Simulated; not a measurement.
# Chromium, bcc under r²SCAN: convergence with the plane-wave cutoff, part 2 of 2

Aim: find which plane-wave cutoff is enough for energy and pressure. The geometry was relaxed under r²SCAN beforehand and stays fixed; 9 values are run, from 150 to 800 eV. Wanted are the values from which on the energy stays within 10 and 1 meV/atom, and the pressure within 0.5 GPa, of the last run. Within the series other settings stay, but some runs also write fields, which adds to their time. Spin polarisation is left out.

DFT r²SCAN, plane waves with PAW, scalar-relativistic. The steps go on from the part before.

### 7 Cutoff 350 eV

The run at 350 eV.

The input, input.yaml:

```yaml
crystal:
  lattice:
    - [-1.414959759, 1.414959759, 1.414959759]
    - [1.414959759, -1.414959759, 1.414959759]
    - [1.414959759, 1.414959759, -1.414959759]
  atoms:
    - { symbol: Cr, position: [0.0, 0.0, 0.0] }
hamiltonian:
  xc: r2scan
  pseudopotentials:
    kind: paw
    paw:
      Cr: "pseudopotentials/Cr.paw"
basis:
  ecutwfc: 350
  fft_grid_basis: typed
kpoints:
  mp_grid: { grid: [15, 15, 15], shift: [0, 0, 0] }
magnetization:
  spin_polarized: false
scf:
  occupations: { method: fermi_dirac, width: 0.1 }
  lower_state_search: "off"
output:
  stress: true
```

Run with:

```sh
> dft run input.yaml --threads 2 --pin off --max-ram 5120MiB --backend cpu --events-out ev --progress --plain --runs-dir out
```

Output, cut to the lines that bear on the results:

```text
Warning: basis.ecutwfc = 350 eV is below the records' recommended 500 eV, and the density's cutoff is lower with it unless basis.ecutrho_ratio is high enough to keep the records' density cutoff: compare with a run at a higher cutoff
Warning: RAYON_NUM_THREADS=2 ignored (pool sized by the plan → 2); use --threads N
[...]
Pseudopotentials: kind: paw
Pseudopotential: Cr, paw, valence charge 14, recommended cutoff 500 eV (meta_gga), <dir>
Functional definition: r2SCAN
[...]
Crystal: 1 atoms, lattice volume = 11.332 Å³
Basis set: ecut = 350 eV, 177 PW (Γ), exchange–correlation on 60×60×60 points (64 copies of the dense FFT grid, shifted against one another)
Bands: 11, of which v1, the nominal top of the filled ones, is band 7 counted from 1 (6 counted from 0)
Symmetry: 48 space group operations
Space group: Im-3m (ITA 229), of the structure as read, at distance tolerance 2.2e-5 Å
k-points: 120 of 3375
[...]
SCF iter   1: F=-3382.418834 eV  HF=-3382.443519 eV  |F-HF|=2.47e-2  |Δ(HF+E_count)|=         —  Δρ=1.73e-2  dr2=2.37e-2  dr2_τ=1.18e-2  ethr=1.77e-3  ⟨swp⟩=4.0  Hψ=6333  notcnv=0
[...]
SCF iter   6: F=-3382.437741 eV  HF=-3382.437741 eV  |F-HF|=2.10e-9  |Δ(HF+E_count)|=  6.47e-10  Δρ=9.62e-6  dr2=5.28e-9  dr2_τ=2.21e-10  ethr=7.14e-10  ⟨swp⟩=3.8  Hψ=3685  notcnv=0
[...]
SCF converged after 6 iterations
Free energy (F): -3382.437741 eV
[...]
E sigma→0 (E₀):  -3382.425389 eV
Entropy (-TS):   -0.024704 eV (-24.704 meV/atom)
Fermi energy:    19.757977 eV
[...]
--- Stress (GPa, compression-positive) ---
        0.024008       0.000000       0.000000
        0.000000       0.024008       0.000000
        0.000000       0.000000       0.024008
  P = ⅓ Tr σ = 0.0240 GPa (0.240 kbar)
```

Wall time 1.1 s (2 threads of Arm Neoverse V1, shared host); peak memory 0.27 GiB.

### 8 Cutoff 420 eV

The run at 420 eV.

Changes to input.yaml since step 7:

```diff
@@ -14,3 +14,3 @@
 basis:
-  ecutwfc: 350
+  ecutwfc: 420
   fft_grid_basis: typed
```

Run with:

```sh
> dft run input.yaml --threads 2 --pin off --max-ram 5120MiB --backend cpu --events-out ev --progress --plain --runs-dir out
```

Output, cut to the lines that bear on the results:

```text
Warning: basis.ecutwfc = 420 eV is below the records' recommended 500 eV, and the density's cutoff is lower with it unless basis.ecutrho_ratio is high enough to keep the records' density cutoff: compare with a run at a higher cutoff
Warning: RAYON_NUM_THREADS=2 ignored (pool sized by the plan → 2); use --threads N
[...]
[... 3 set-up lines as earlier in the session ...]
[...]
Crystal: 1 atoms, lattice volume = 11.332 Å³
Basis set: ecut = 420 eV, 225 PW (Γ), exchange–correlation on 72×72×72 points (64 copies of the dense FFT grid, shifted against one another)
Bands: 11, of which v1, the nominal top of the filled ones, is band 7 counted from 1 (6 counted from 0)
[... 2 set-up lines as earlier in the session ...]
k-points: 120 of 3375
[...]
SCF iter   1: F=-3382.439339 eV  HF=-3382.460349 eV  |F-HF|=2.10e-2  |Δ(HF+E_count)|=         —  Δρ=1.69e-2  dr2=2.32e-2  dr2_τ=1.17e-2  ethr=1.77e-3  ⟨swp⟩=4.0  Hψ=6395  notcnv=0
[...]
SCF iter   6: F=-3382.456182 eV  HF=-3382.456182 eV  |F-HF|=4.70e-10  |Δ(HF+E_count)|=   1.16e-8  Δρ=7.98e-6  dr2=3.10e-9  dr2_τ=1.85e-10  ethr=7.14e-10  ⟨swp⟩=3.7  Hψ=3618  notcnv=0
[...]
SCF converged after 6 iterations
Free energy (F): -3382.456182 eV
[...]
E sigma→0 (E₀):  -3382.443873 eV
Entropy (-TS):   -0.024617 eV (-24.617 meV/atom)
Fermi energy:    19.762972 eV
[...]
--- Stress (GPa, compression-positive) ---
        0.108069      -0.000000       0.000000
       -0.000000       0.108069       0.000000
       -0.000000       0.000000       0.108069
  P = ⅓ Tr σ = 0.1081 GPa (1.081 kbar)
```

Wall time 1.2 s (2 threads of Arm Neoverse V1, shared host); peak memory 0.29 GiB.

### 9 Cutoff 500 eV

The run at 500 eV.

Changes to input.yaml since step 8:

```diff
@@ -14,3 +14,3 @@
 basis:
-  ecutwfc: 420
+  ecutwfc: 500
   fft_grid_basis: typed
```

Run with:

```sh
> dft run input.yaml --threads 2 --pin off --max-ram 5120MiB --backend cpu --events-out ev --progress --plain --runs-dir out
```

Output, cut to the lines that bear on the results:

```text
Warning: RAYON_NUM_THREADS=2 ignored (pool sized by the plan → 2); use --threads N
[...]
[... 3 set-up lines as earlier in the session ...]
[...]
Crystal: 1 atoms, lattice volume = 11.332 Å³
Basis set: ecut = 500 eV, 321 PW (Γ), exchange–correlation on 72×72×72 points (64 copies of the dense FFT grid, shifted against one another)
Bands: 11, of which v1, the nominal top of the filled ones, is band 7 counted from 1 (6 counted from 0)
[... 2 set-up lines as earlier in the session ...]
k-points: 120 of 3375
[...]
SCF iter   1: F=-3382.442015 eV  HF=-3382.463049 eV  |F-HF|=2.10e-2  |Δ(HF+E_count)|=         —  Δρ=1.68e-2  dr2=2.27e-2  dr2_τ=1.17e-2  ethr=1.77e-3  ⟨swp⟩=4.1  Hψ=6429  notcnv=0
[...]
SCF iter   6: F=-3382.459142 eV  HF=-3382.459142 eV  |F-HF|=3.72e-10  |Δ(HF+E_count)|=   2.54e-8  Δρ=9.92e-6  dr2=4.35e-9  dr2_τ=3.37e-10  ethr=7.14e-10  ⟨swp⟩=3.9  Hψ=3772  notcnv=0
[...]
SCF converged after 6 iterations
Free energy (F): -3382.459142 eV
[...]
E sigma→0 (E₀):  -3382.446835 eV
Entropy (-TS):   -0.024614 eV (-24.614 meV/atom)
Fermi energy:    19.760321 eV
[...]
--- Stress (GPa, compression-positive) ---
       -0.009783       0.000000      -0.000000
        0.000000      -0.009783      -0.000000
       -0.000000      -0.000000      -0.009783
  P = ⅓ Tr σ = -0.0098 GPa (-0.098 kbar)
```

It took 1.4 s on 2 threads of Arm Neoverse V1, shared host; peak memory 0.3 GiB.

### 10 Cutoff 600 eV

The run at 600 eV.

Changes to input.yaml since step 9:

```diff
@@ -14,3 +14,3 @@
 basis:
-  ecutwfc: 500
+  ecutwfc: 600
   fft_grid_basis: typed
```

Run with:

```sh
> dft run input.yaml --threads 2 --pin off --max-ram 5120MiB --backend cpu --events-out ev --progress --plain --runs-dir out
```

Output, cut to the lines that bear on the results:

```text
Warning: RAYON_NUM_THREADS=2 ignored (pool sized by the plan → 2); use --threads N
[...]
[... 3 set-up lines as earlier in the session ...]
[...]
Crystal: 1 atoms, lattice volume = 11.332 Å³
Basis set: ecut = 600 eV, 369 PW (Γ), exchange–correlation on 80×80×80 points (64 copies of the dense FFT grid, shifted against one another)
Bands: 11, of which v1, the nominal top of the filled ones, is band 7 counted from 1 (6 counted from 0)
[... 2 set-up lines as earlier in the session ...]
k-points: 120 of 3375
[...]
SCF iter   1: F=-3382.442605 eV  HF=-3382.464032 eV  |F-HF|=2.14e-2  |Δ(HF+E_count)|=         —  Δρ=1.68e-2  dr2=2.27e-2  dr2_τ=1.17e-2  ethr=1.77e-3  ⟨swp⟩=4.1  Hψ=6445  notcnv=0
[...]
SCF iter   6: F=-3382.459985 eV  HF=-3382.459985 eV  |F-HF|=4.48e-10  |Δ(HF+E_count)|=   1.95e-8  Δρ=9.23e-6  dr2=3.82e-9  dr2_τ=3.33e-10  ethr=7.14e-10  ⟨swp⟩=3.9  Hψ=3706  notcnv=0
[...]
SCF converged after 6 iterations
Free energy (F): -3382.459985 eV
[...]
E sigma→0 (E₀):  -3382.447679 eV
Entropy (-TS):   -0.024612 eV (-24.612 meV/atom)
Fermi energy:    19.759577 eV
[...]
--- Stress (GPa, compression-positive) ---
       -0.041917      -0.000000       0.000000
        0.000000      -0.041917       0.000000
        0.000000      -0.000000      -0.041917
  P = ⅓ Tr σ = -0.0419 GPa (-0.419 kbar)
```

Run time: 1.5 s. Hardware: 2 threads of Arm Neoverse V1, shared host; peak memory 0.32 GiB.

### 11 Cutoff 800 eV

The run at 800 eV.

Changes to input.yaml since step 10:

```diff
@@ -14,3 +14,3 @@
 basis:
-  ecutwfc: 600
+  ecutwfc: 800
   fft_grid_basis: typed
```

Run with:

```sh
> dft run input.yaml --threads 2 --pin off --max-ram 5120MiB --backend cpu --events-out ev --progress --plain --runs-dir out
```

Output, cut to the lines that bear on the results:

```text
Warning: RAYON_NUM_THREADS=2 ignored (pool sized by the plan → 2); use --threads N
[...]
[... 3 set-up lines as earlier in the session ...]
[...]
Crystal: 1 atoms, lattice volume = 11.332 Å³
Basis set: ecut = 800 eV, 603 PW (Γ), exchange–correlation on 96×96×96 points (64 copies of the dense FFT grid, shifted against one another)
Bands: 11, of which v1, the nominal top of the filled ones, is band 7 counted from 1 (6 counted from 0)
[... 2 set-up lines as earlier in the session ...]
k-points: 120 of 3375
[...]
SCF iter   1: F=-3382.443871 eV  HF=-3382.465390 eV  |F-HF|=2.15e-2  |Δ(HF+E_count)|=         —  Δρ=1.68e-2  dr2=2.26e-2  dr2_τ=1.09e-2  ethr=1.77e-3  ⟨swp⟩=4.1  Hψ=6392  notcnv=0
[...]
SCF iter   6: F=-3382.461167 eV  HF=-3382.461167 eV  |F-HF|=8.13e-10  |Δ(HF+E_count)|=   1.89e-8  Δρ=9.65e-6  dr2=4.45e-9  dr2_τ=3.15e-10  ethr=7.14e-10  ⟨swp⟩=3.9  Hψ=3764  notcnv=0
[...]
SCF converged after 6 iterations
Free energy (F): -3382.461167 eV
[...]
E sigma→0 (E₀):  -3382.448861 eV
Entropy (-TS):   -0.024611 eV (-24.611 meV/atom)
Fermi energy:    19.759522 eV
[...]
--- Stress (GPa, compression-positive) ---
       -0.058282      -0.000000      -0.000000
        0.000000      -0.058282      -0.000000
       -0.000000      -0.000000      -0.058282
  P = ⅓ Tr σ = -0.0583 GPa (-0.583 kbar)
```

It took 2.2 s on 2 threads of Arm Neoverse V1, shared host; peak memory 0.37 GiB.

### 12 The series

Differences are taken from the run at 800 eV.

| cutoff (eV) | plane waves at Γ | E(σ → 0) (meV/atom) | P (GPa) | SCF cycles | CPU time |
| --- | --- | --- | --- | --- | --- |
| 150 | 43 | 34221.41 | -48.47 | 7 | 1.1 s |
| 200 | 79 | 8276.78 | -45.25 | 7 | 1.7 s |
| 250 | 87 | 1637.75 | 2.98 | 6 | 1.4 s |
| 300 | 135 | 216.44 | 0.72 | 6 | 1.5 s |
| 350 | 177 | 23.47 | 0.02 | 6 | 1.9 s |
| 420 | 225 | 4.99 | 0.11 | 6 | 2.2 s |
| 500 | 321 | 2.03 | -0.01 | 6 | 2.5 s |
| 600 | 369 | 1.18 | -0.04 | 6 | 2.7 s |
| 800 | 603 | 0.00 | -0.06 | 6 | 4 s |

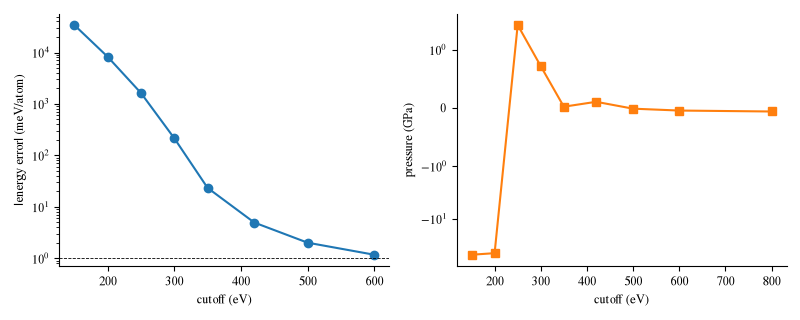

Energy and pressure against the plane-wave cutoff; the dashed line marks 1 meV/atom.

### 13 Results

What follows sums up all 2 parts.

| quantity | value |
| --- | --- |
| E(σ → 0) stays within 10 meV/atom of 800 eV | from 420 eV on |
| E(σ → 0) stays within 1 meV/atom | not reached before 800 eV |
| pressure stays within 0.5 GPa | from 350 eV on |
| pressure at 800 eV | -0.06 GPa |
| CPU time, dearest over cheapest | 3.5 |
| run at the usual settings (mesh 25×25×25 against the series' 15×15×15, 500 eV) | -2.3 meV/atom from 800 eV, -0.07 GPa |

What this shows: At 150 eV the energy differs by +34221 meV/atom and the pressure by -48.4 GPa. Each step up in cutoff lowers the energy. The total energy has not settled to 1 meV/atom before the last cutoff. The cell taken over is 6 % smaller than the measured one (11.99 Å³/atom, COD).
